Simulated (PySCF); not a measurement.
## Single-point calculation, with input and output: BH2F

- system: BH2F, SMILES BF
- method: r2SCAN/STO-3G, RKS (PySCF 2.14.0)

The geometry comes from this level: PBE0-D4/def2-TZVP.

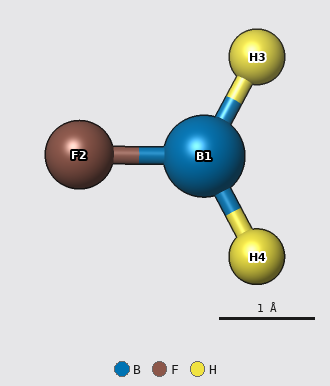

*The structure as given in the input (ball-and-stick view, seen on its broad side; atoms are numbered from 1 in the order of the input).*

Input file (run.py)
```python
from pyscf import gto, dft

mol = gto.Mole()
mol.atom = 'start.xyz'
mol.basis = 'sto-3g'
mol.verbose = 4
mol.max_memory = 1860
mol.charge = 0
mol.build()

mf = dft.RKS(mol, xc='r2scan')
mf.grids.level = 5
mf.conv_tol = 1e-10
mf.kernel()
if not mf.converged:
    mf = mf.newton().run(mf.mo_coeff, mf.mo_occ)

etot = mf.e_tot
print('Final energy', etot)
```

File start.xyz
```
4

B     -0.027300    -0.004000    -0.030800
F      1.061200    -0.296700     0.649900
H     -1.012500    -0.649100     0.186200
H      0.034200     0.889600    -0.825600
```

Hardware: 1 thread of Arm Neoverse V1, 24 GiB of memory available, shared host.

Launched with:
```bash
OMP_NUM_THREADS=1 python run.py
```

Log
```
PySCF version 2.14.0

[INPUT] num. atoms = 4
[INPUT] num. electrons = 16
[INPUT] charge = 0
[INPUT] spin (= nelec alpha-beta = 2S) = 0
[INPUT] symmetry False subgroup None
[INPUT] Mole.unit = angstrom
[INPUT] Symbol           X                Y                Z      unit          X                Y                Z       unit  Magmom
[INPUT]  1 B     -0.027300000000  -0.004000000000  -0.030800000000 AA   -0.051589523201  -0.007558904498  -0.058203564637 Bohr   0.0
[INPUT]  2 F      1.061200000000  -0.296700000000   0.649900000000 AA    2.005377363388  -0.560681741158   1.228133008355 Bohr   0.0
[INPUT]  3 H     -1.012500000000  -0.649100000000   0.186200000000 AA   -1.913347701122  -1.226621227455   0.351867004394 Bohr   0.0
[INPUT]  4 H      0.034200000000   0.889600000000  -0.825600000000 AA    0.064628633460   1.681100360413  -1.560157888441 Bohr   0.0

nuclear repulsion = 27.1757584810139
number of shells = 8
number of NR pGTOs = 36
number of NR cGTOs = 12
basis = sto-3g
ecp = {}

******** <class 'pyscf.dft.rks.RKS'> ********
method = RKS
initial guess = minao
damping factor = 0
level_shift factor = 0
DIIS = <class 'pyscf.scf.diis.CDIIS'>
diis_start_cycle = 1
diis_space = 8
diis_damp = 0
SCF conv_tol = 1e-10
SCF conv_tol_grad = None
SCF max_cycles = 50
direct_scf = True
direct_scf_tol = 1e-13
XC library pyscf.dft.libxc version 7.0.0
    S. Lehtola, C. Steigemann, M. J.T. Oliveira, and M. A.L. Marques.,  SoftwareX 7, 1–5 (2018)
XC functionals = r2scan
    J. W. Furness, A. D. Kaplan, J. Ning, J. P. Perdew, and J. Sun.,  J. Phys. Chem. Lett. 11, 8208-8215 (2020)
    J. W. Furness, A. D. Kaplan, J. Ning, J. P. Perdew, and J. Sun.,  J. Phys. Chem. Lett. 11, 9248-9248 (2020)
    J. W. Furness, A. D. Kaplan, J. Ning, J. P. Perdew, and J. Sun.,  J. Phys. Chem. Lett. 11, 8208-8215 (2020)
    J. W. Furness, A. D. Kaplan, J. Ning, J. P. Perdew, and J. Sun.,  J. Phys. Chem. Lett. 11, 9248-9248 (2020)
radial grids:
    Treutler-Ahlrichs [JCP 102, 346 (1995); DOI:10.1063/1.469408] (M4) radial grids

becke partition: Becke, JCP 88, 2547 (1988); DOI:10.1063/1.454033
pruning grids: <function nwchem_prune>
grids dens level: 5
symmetrized grids: False
atomic radii adjust function: <function treutler_atomic_radii_adjust>
small_rho_cutoff = 0
Set gradient conv threshold to 1e-05
Initial guess from minao.
tot grids = 134120
init E= -124.053095564184
  HOMO = -0.309294412262362  LUMO = -0.0114127431039314  gap/eV = 8.10577
cycle= 1 E= -124.076607682706  delta_E= -0.0235  |g|= 0.323  |ddm|= 2.18
  HOMO = -0.0927355670924321  LUMO = 0.064383316501602  gap/eV = 4.27542
cycle= 2 E= -123.912572983269  delta_E= 0.164  |g|= 0.851  |ddm|= 1.29
  HOMO = -0.181204461869272  LUMO = 0.0551272518605655  gap/eV = 6.43091
cycle= 3 E= -124.117109027942  delta_E= -0.205  |g|= 0.0323  |ddm|= 0.831
  HOMO = -0.18116160123496  LUMO = 0.059799481966987  gap/eV = 6.55689
cycle= 4 E= -124.117445992138  delta_E= -0.000337  |g|= 0.00693  |ddm|= 0.0404
  HOMO = -0.182693546465047  LUMO = 0.0584671604631702  gap/eV = 6.56232
cycle= 5 E= -124.117463850913  delta_E= -1.79e-05  |g|= 0.000224  |ddm|= 0.00981
  HOMO = -0.182729391186843  LUMO = 0.0584716906366763  gap/eV = 6.56342
cycle= 6 E= -124.11746386837  delta_E= -1.75e-08  |g|= 7.75e-06  |ddm|= 0.000286
  HOMO = -0.182728261779477  LUMO = 0.0584725191189637  gap/eV = 6.56341
cycle= 7 E= -124.117463868391  delta_E= -2.08e-11  |g|= 2.78e-07  |ddm|= 9.33e-06
  HOMO = -0.182728157415341  LUMO = 0.0584725913062285  gap/eV = 6.56341
Extra cycle  E= -124.117463868391  delta_E= 5.68e-14  |g|= 4.56e-07  |ddm|= 9e-07
converged SCF energy = -124.117463868391
Final energy -124.11746386839084
```

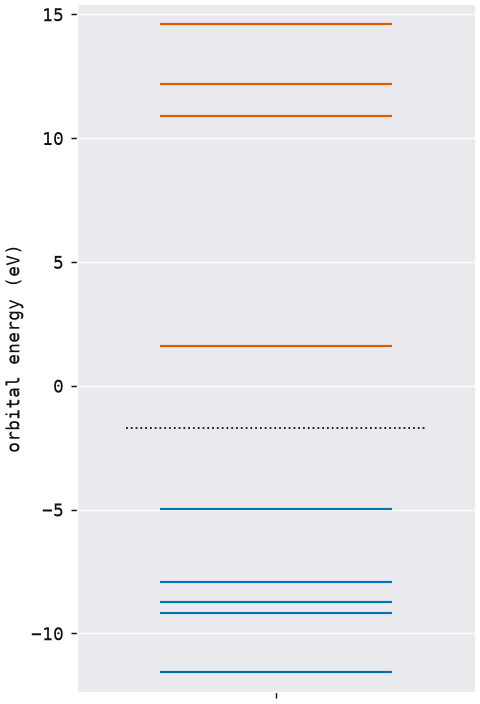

*Orbital energies near the frontier; the dotted line parts filled from empty levels, and levels within 0.02 eV of each other stand side by side.*

Highest filled −4.97 eV, lowest empty 1.59 eV, 6.56 eV apart.

Results in brief

| quantity | value |
| --- | --- |
| outcome | converged |
| total energy | −124.117464 hartree |
| basis functions | 12 |
| HOMO | −4.97 eV |
| LUMO | 1.59 eV |
| dipole moment | 0.41 D |
| wall time | 2.1 s |
| peak memory | 0.17 GiB |
